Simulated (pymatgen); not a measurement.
# Replacing Bi by Sb in Y₂BiO₂: what the powder lines tell

Y₂BiO₂ in the tetragonal space group I4/mmm, with a = 3.871 Å and c = 13.473 Å (computed by DFT). Kinematic patterns for neutrons of 2.41 Å, with 50 % of the Bi atoms replaced at random by Sb. Each pattern is scaled to its strongest line.

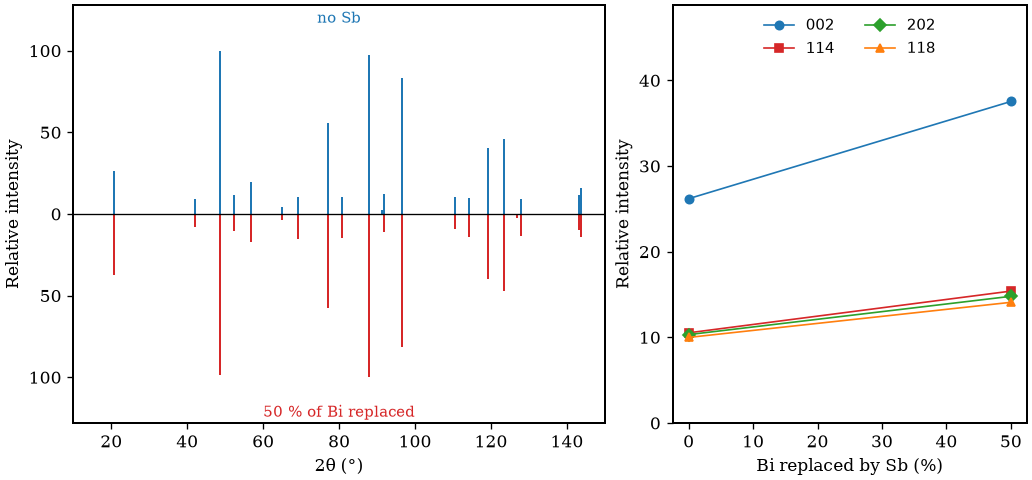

(002) at 20.61° changes most, from 26 % of the strongest line to 38 %. For neutrons Bi has a scattering length of 8.5 fm and Sb one of 5.6 fm, so the site's average goes to 7.1 fm. The cell was kept fixed, so the lines stay where they are; in a real solid solution the lattice constants would change too and shift them. Whether Y₂BiO₂ takes this structure at room conditions isn't tested here.

Measured cost of the runs behind these results (pymatgen, neutron powder pattern, Y2BiO2): 2 runs, 1.5 to 1.6 s each, on 1 thread of Arm Neoverse V1, shared host.
